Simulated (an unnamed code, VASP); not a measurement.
# Cross-check of Na2SO4 between VASP and the unnamed code

Aim: how closely do two programs agree when they are given the same cell, functional and k mesh?

Calculated with the unnamed code; plane waves, with VASP 6.6.1 beside it; single point at LDA.

The database entry behind the starting cell is an old determination (1940), so it need not match the best structure at ambient conditions.

### Step 1. The structure

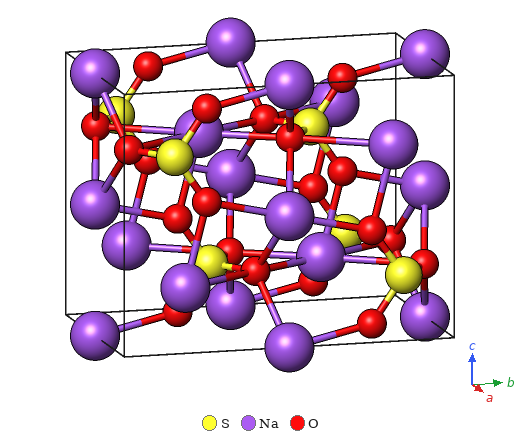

The cell as given, slightly off an axis (sulfur yellow, sodium purple, oxygen red). This picture shows the conventional cell, with its axes. Some periodic images of atoms are drawn too.

### Step 2. The unnamed code: single point, LDA

The unnamed code runs on its default PAW (the set named soft_2) files.

A single point gives forces, pressure and levels at one fixed geometry, so differences don't come from the geometry; what else differs is listed under the comparison.

File input.yaml:

```yaml
crystal:
  lattice:
    - [2.795, -4.465, 0.0]
    - [2.795, 4.465, 0.0]
    - [0.0, 0.0, 6.98]
  atoms:
    - { symbol: S, position: [0.847, 0.153, 0.75] }
    - { symbol: S, position: [0.153, 0.847, 0.25] }
    - { symbol: Na, position: [0.5, 0.5, 0.5] }
    - { symbol: Na, position: [0.5, 0.5, 0.0] }
    - { symbol: Na, position: [0.185, 0.815, 0.75] }
    - { symbol: Na, position: [0.815, 0.185, 0.25] }
    - { symbol: O, position: [0.25, 0.75, 0.428] }
    - { symbol: O, position: [0.75, 0.25, 0.928] }
    - { symbol: O, position: [0.75, 0.25, 0.572] }
    - { symbol: O, position: [0.25, 0.75, 0.072] }
    - { symbol: O, position: [0.273, 0.167, 0.25] }
    - { symbol: O, position: [0.727, 0.833, 0.75] }
    - { symbol: O, position: [0.167, 0.273, 0.75] }
    - { symbol: O, position: [0.833, 0.727, 0.25] }
hamiltonian:
  xc: lda
  pseudopotentials: { kind: paw }
kpoints:
  mp_grid: { grid: [4, 4, 3] }
scf:
  occupations: { method: gaussian, width: 0.01 }
  n_extra_bands: 7
output:
  forces: true
  stress: true
  eigenvalues: true
```

Started as:

```bash
> dft run input.yaml --threads 4 --pin off --max-ram 9216MiB --backend cpu --events-out ev --progress --plain --runs-dir out
```

Numbers of over 12 decimals in the logs are rounded to 6 here.

The log of the run:

```text
scf.n_extra_bands = 7 over 48 filled bands (N_el = 96.0): the run solves 55 bands
Engine: dft, aarch64-unknown-linux-gnu
Pseudopotentials: kind: paw
Pseudopotential: S, paw, valence charge 6, recommended cutoff 420 eV (normal), S.paw
Pseudopotential: Na, paw, valence charge 9, recommended cutoff 420 eV (normal), Na.paw
Pseudopotential: O, paw, valence charge 6, recommended cutoff 420 eV (normal), O.paw
Functional definition: SPW92
  exchange = slater_x
  correlation = pw_c
Crystal: 14 atoms, lattice volume = 174.216 Å³
Basis set: ecut = 420 eV, 3413 PW (Γ)
Bands: 55, of which v1, the nominal top of the filled ones, is band 48 counted from 1 (47 counted from 0)
Symmetry: 8 space group operations
Space group: Cmcm (ITA 63), of the structure as read, at distance tolerance 5.6e-5 Å
k-points: 14 of 48
Non-local potential: S, projectors of the file, l = 0: 2, l = 1: 2, l = 2: 2
Non-local potential: Na, projectors of the file, l = 0: 3, l = 1: 2, l = 2: 1
Non-local potential: O, projectors of the file, l = 0: 2, l = 1: 2, l = 2: 1
PAW form: soft (Blöchl's): semilocal exchange-correlation on the pseudo side does not see the compensation charge
PAW frozen core: S, regenerated for the run's functional, and the local potential with it (the file was generated under x = pbe(κ = 0.804, μ = 0.219515), c = pbe(β = 0.066725))
PAW frozen core: Na, regenerated for the run's functional, and the local potential with it (the file was generated under x = pbe(κ = 0.804, μ = 0.219515), c = pbe(β = 0.066725))
PAW frozen core: O, regenerated for the run's functional, and the local potential with it (the file was generated under x = pbe(κ = 0.804, μ = 0.219515), c = pbe(β = 0.066725))
PAW one-centre angular grid: S, 110 points (default); XC on 64 Gauss nodes
PAW one-centre angular grid: Na, 110 points (default); XC on 64 Gauss nodes
PAW one-centre angular grid: O, 110 points (default); XC on 64 Gauss nodes
Initial density: superposition of atomic densities (neutral atoms: chi_scale 0, normalization atom), corrected by the library's trained network
Initial wavefunctions: pseudopotential atomic-orbital guess
Functional: x = slater, c = lda
SCF iter   1: F=—  HF=-12053.341229 eV  |F-HF|=—  |Δ(HF+E_count)|=         —  Δρ=1.34e-2  dr2=2.48e-1  ethr=1.77e-3  ⟨swp⟩=7.0  Hψ=3448  notcnv=0
preconditioner: auto → Resta (q_TF=auto, 2.470 Å⁻¹)  ε∞=3.0  [insulator: Δε(μ)=4.587 eV  Ē_g=18.630 eV  σ=0.010 eV  W_gap=1.00  n_scr=44 (ndim 8)  ℏωp=26.4 eV  f_vac=0.097  D(μ)=0.00/eV (n_scr^D=0)  ε∞_Penn≈3.0]
SCF iter   2: F=—  HF=-12053.256311 eV  |F-HF|=—  |Δ(HF+E_count)|=   8.49e-2  Δρ=3.55e-3  dr2=1.52e-2  ethr=2.58e-4  ⟨swp⟩=3.9  Hψ=1670  notcnv=0  defer=29
SCF iter   3: F=—  HF=-12053.251990 eV  |F-HF|=—  |Δ(HF+E_count)|=   4.32e-3  Δρ=1.55e-3  dr2=3.79e-3  ethr=1.59e-5  ⟨swp⟩=2.9  Hψ=1191  notcnv=0  defer=29
SCF iter   4: F=—  HF=-12053.250972 eV  |F-HF|=—  |Δ(HF+E_count)|=   1.02e-3  Δρ=4.06e-4  dr2=1.93e-4  ethr=3.95e-6  ⟨swp⟩=2.1  Hψ=1130  notcnv=0  defer=29
SCF iter   5: F=—  HF=-12053.250959 eV  |F-HF|=—  |Δ(HF+E_count)|=   1.31e-5  Δρ=1.01e-4  dr2=1.19e-5  ethr=2.01e-7  ⟨swp⟩=2.9  Hψ=1467  notcnv=0  defer=29
SCF iter   6: F=—  HF=-12053.250967 eV  |F-HF|=—  |Δ(HF+E_count)|=   7.44e-6  Δρ=7.43e-5  dr2=7.53e-6  ethr=1.24e-8  ⟨swp⟩=2.0  Hψ=1224  notcnv=0  defer=29
SCF iter   7: F=—  HF=-12053.250965 eV  |F-HF|=—  |Δ(HF+E_count)|=   1.44e-6  Δρ=1.14e-5  dr2=1.76e-7  ethr=7.84e-9  ⟨swp⟩=2.0  Hψ=1103  notcnv=0  defer=29
SCF iter   8: F=-12053.250965 eV  HF=-12053.250965 eV  |F-HF|=2.09e-9  |Δ(HF+E_count)|=   3.89e-8  Δρ=2.19e-6  dr2=8.72e-9  ethr=1.04e-10  ⟨swp⟩=10.8  Hψ=3092  notcnv=0
SCF 1 converged in 8 iterations: F = -12053.250965 eV  dr2 = 8.72e-9
  greatest PAW one-centre occupation: 0.999 electrons in one spin orbital (limit 2), on the Na atom at site 3 (counted from 0), in its partial waves of l = 0
SCF converged after 8 iterations
Free energy (F): -12053.250965 eV
Harris-Foulkes:  -12053.250965 eV  (|F-HF|=2.09e-9)
Internal energy: -12053.250965 eV  (E = F + TS)
E sigma→0 (E₀):  -12053.250965 eV
Fermi energy:    5.437483 eV
--- Per-component energies (eV) ---
  E_band       = -1052.430854
  E_kinetic    = 2118.869435
  E_local      = -8218.883992  (includes V_loc(G=0)·N_el)
  E_nonlocal   = 919.948262
  E_hartree    = 2861.196635
  E_xc         = -927.809741
  E_vxc        = -1124.208058  (∫ρ·V_xc dr)
  E_paw        = -3296.045783  (= ΣΔE_a)
  E_vpaw       = -470.569510  (= ΣTr[D̂ρ^β])
  E_aug_tail   = 0.019885  (compensation charges beyond the density's cutoff)
  E_ewald      = -5512.190993
  E_core_change = 1.645327  (= ΣΔE_core)
  E_smearing   = -0.000000  (= −TS)
  E_closure    = -0.000000  (closes the sum)
  Σ components = -12053.250965   (vs F -12053.250965, Δ=0.00e0)
--- Forces (eV/Å), atoms counted from 1 ---
  atom   1  S      0.00000000     0.40184348     0.00000000
  atom   2  S      0.00000000    -0.40184348     0.00000000
  atom   3  Na    -0.00000000     0.00000000     0.00000000
  atom   4  Na     0.00000000    -0.00000000     0.00000000
  atom   5  Na     0.00000000     0.00158283     0.00000000
  atom   6  Na     0.00000000    -0.00158283     0.00000000
  atom   7  O     -0.00000000     1.06538757    -1.72708577
  atom   8  O     -0.00000000    -1.06538757    -1.72708577
  atom   9  O     -0.00000000    -1.06538757     1.72708577
  atom  10  O     -0.00000000     1.06538757     1.72708577
  atom  11  O     -1.07471079    -0.80530421     0.00000000
  atom  12  O      1.07471079     0.80530421     0.00000000
  atom  13  O     -1.07471079     0.80530421     0.00000000
  atom  14  O      1.07471079    -0.80530421     0.00000000
  max |Σ_I F_I| component: 2.22e-16 eV/Å
--- Stress (GPa, compression-positive) ---
       -6.530228       0.000000       0.000000
        0.000000      -8.203055       0.000000
        0.000000       0.000000     -10.481296
  P = ⅓ Tr σ = -8.4049 GPa (-84.049 kbar)
--- Band table (eV; the first three rows and the last of 14) ---
  k-point 0: bands = [... 44 lower, 2.5333, 2.7517, 2.8222, 2.8571, 7.8116, 10.4734, 10.5775, 10.9127, ... 3 higher]
  k-point 1: bands = [... 44 lower, 2.4977, 2.6214, 2.8640, 2.8904, 8.4238, 9.6984, 10.8240, 11.0869, ... 3 higher]
  k-point 2: bands = [... 44 lower, 2.5569, 2.6221, 2.6403, 2.8380, 8.5085, 10.5575, 10.8113, 11.0640, ... 3 higher]
  k-point 13: bands = [... 44 lower, 2.6422, 2.6617, 2.7233, 2.9586, 10.2230, 10.4029, 10.8571, 10.9408, ... 3 higher]
```

It took 3.1 s on 4 threads of Arm Neoverse V1, shared host; peak memory 0.53 GiB; 10 s of CPU time.

The run ends at a pressure of -8.40 GPa, with forces up to 2.0 eV/Å.

### Step 3. VASP: single point, LDA

The same cell, functional (in two slightly different forms), mesh and smearing now go to VASP, with its own data sets and cutoff.

Lines of VASP's logs that name or quote its potential files are left out.

File INCAR:

```
SYSTEM = Na2SO4
PREC = Accurate
ENCUT = 520
EDIFF = 1E-07
NELM = 100
ISMEAR = 0
SIGMA = 0.01
LREAL = .FALSE.
ALGO = Normal
GGA = CA
NBANDS = 58
LORBIT = 11
LWAVE = .FALSE.
LCHARG = .FALSE.
KPAR = 4
NCORE = 2
```

File POSCAR:

```
Na2SO4
1.0
    2.7950000000     -4.4650000000      0.0000000000
    2.7950000000      4.4650000000      0.0000000000
    0.0000000000      0.0000000000      6.9800000000
S Na O
2 4 8
Direct
    0.8470000000      0.1530000000      0.7500000000
    0.1530000000      0.8470000000      0.2500000000
    0.5000000000      0.5000000000      0.5000000000
    0.5000000000      0.5000000000      0.0000000000
    0.1850000000      0.8150000000      0.7500000000
    0.8150000000      0.1850000000      0.2500000000
    0.2500000000      0.7500000000      0.4280000000
    0.7500000000      0.2500000000      0.9280000000
    0.7500000000      0.2500000000      0.5720000000
    0.2500000000      0.7500000000      0.0720000000
    0.2730000000      0.1670000000      0.2500000000
    0.7270000000      0.8330000000      0.7500000000
    0.1670000000      0.2730000000      0.7500000000
    0.8330000000      0.7270000000      0.2500000000
```

File KPOINTS:

```
Automatic mesh
0
Gamma
4 4 3
0 0 0
```

The projector-augmented-wave data sets are S, Na_pv and O (PBE family, release 64).

Started as:

```bash
> mpirun -np 8 vasp_std
```

The log of the run:

```text
[banner, memory and clock lines left out]
running    8 mpi-ranks, on    1 nodes
 distrk:  each k-point on    2 cores,    4 groups
 distr:  one band on    2 cores,    1 groups

 POSCAR found type information on POSCAR S NaO
 POSCAR found :  3 types and      14 ions
|                                                                             |
|               ----> ADVICE to this user running VASP <----                  |
|                                                                             |
|     You enforced a specific xc type in the INCAR file but a different       |
|     [... a line on the potential file left out ...]
|     I HOPE YOU KNOW WHAT YOU ARE DOING!                                     |
|                                                                             |

 LDA part: xc-table for (Slater(with rela. corr.)+CA(PZ))
 , standard interpolation
 POSCAR, INCAR and KPOINTS ok, starting setup
 FFT: planning ... GRIDC
 FFT: planning ... GRID_SOFT
 FFT: planning ... GRID
 WAVECAR not read
 entering main loop
       N       E                     dE             d eps       ncg     rms          rms(c)
DAV:   1     0.113497651904E+04    0.11350E+04   -0.43545E+04  1624   0.174E+03
DAV:   2     0.766406826011E+02   -0.10583E+04   -0.99939E+03  1808   0.487E+02
DAV:   3    -0.884447109238E+02   -0.16509E+03   -0.16208E+03  1764   0.200E+02
DAV:   4    -0.974604515477E+02   -0.90157E+01   -0.88913E+01  2102   0.497E+01
DAV:   5    -0.977321266210E+02   -0.27168E+00   -0.27003E+00  2064   0.873E+00    0.528E+01
DAV:   6    -0.866453076270E+02    0.11087E+02   -0.34415E+01  2406   0.372E+01    0.210E+01
DAV:   7    -0.869124950214E+02   -0.26719E+00   -0.52219E+00  2054   0.960E+00    0.125E+01
DAV:   8    -0.868286626967E+02    0.83832E-01   -0.32089E-01  2168   0.311E+00    0.216E+00
DAV:   9    -0.868189960829E+02    0.96666E-02   -0.55986E-02  1958   0.121E+00    0.126E+00
DAV:  10    -0.868186151055E+02    0.38098E-03   -0.33149E-03  2000   0.324E-01    0.308E-01
DAV:  11    -0.868184518299E+02    0.16328E-03   -0.95600E-04  2158   0.155E-01    0.552E-02
DAV:  12    -0.868184553737E+02   -0.35439E-05   -0.75108E-05  2136   0.567E-02    0.401E-02
DAV:  13    -0.868184557779E+02   -0.40412E-06   -0.44368E-06  2070   0.128E-02    0.269E-02
DAV:  14    -0.868184553317E+02    0.44614E-06   -0.26288E-06  2200   0.930E-03    0.318E-03
DAV:  15    -0.868184552724E+02    0.59361E-07   -0.31714E-07  1648   0.467E-03
   1 F= -.86818455E+02 E0= -.86818455E+02  d E =-.727810E-42
```

[end of part 1 of 2]

[Lines on the potential files, build, host, timing and source positions are cut from VASP's logs without a mark.]

[Logs are printed without paths, hosts, clocks, repeated set-up lines and the standing remarks that a program may print on its own settings, such as how far it seeks lower states.]

[Hosts, paths, dates, database ids (printed as entryN), source tags and the programs' standing remarks are cut or masked in the printed files.]
